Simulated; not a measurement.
# Infrared spectrum of TiO₂ from first principles

Anatase (TiO₂) in the tetragonal space group I4₁/amd; a = 3.784 Å and c = 9.515 Å. Zone-centre modes computed with PBEsol by linear response. Each line is drawn with a width of 10 cm⁻¹, chosen for the plot; the lines are those of transverse modes, and the longitudinal ones of polar modes lie higher.

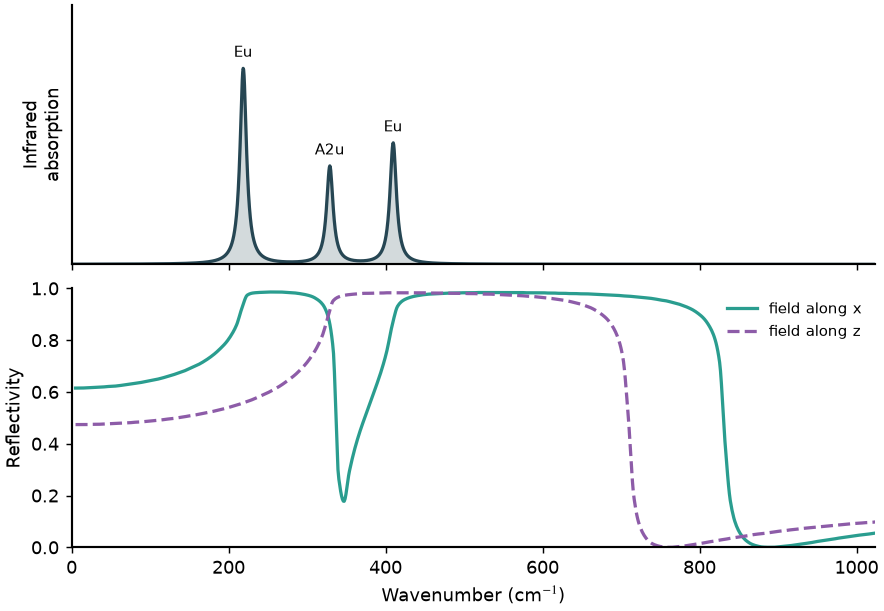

The primitive cell has six atoms, so there are 15 optical modes at the zone centre; they fall on ten frequencies. The strongest infrared line is the Eu one at 218.7 cm⁻¹. With the field along x more than 80 % of the light is reflected from about 200 to 330 cm⁻¹ and from about 405 to 820 cm⁻¹: reststrahlen bands. The reflectivity treats each mode as an oscillator whose damping is assumed to be 2 % of its frequency.

| frequency (cm⁻¹) | modes | symmetry | infrared (strongest = 100) |
| --- | --- | --- | --- |
| 125.6 | 2 | Eg | 0 |
| 173.0 | 2 | Eg | 0 |
| 218.7 | 2 | Eu | 100 |
| 329.0 | 1 | A2u | 50 |
| 372.7 | 1 | B1g | 0 |
| 409.7 | 2 | Eu | 62 |
| 489.1 | 1 | B1g | 0 |
| 511.5 | 1 | A1g | 0 |
| 538.3 | 1 | B2u | 0 |
| 608.7 | 2 | Eg | 0 |

Run time: 6.8 min on 4 threads of Arm Neoverse V2, shared host (DFPT phonons, PBEsol, TiO2, 6 atoms, k-mesh 10×10×10, cutoff 420 eV).
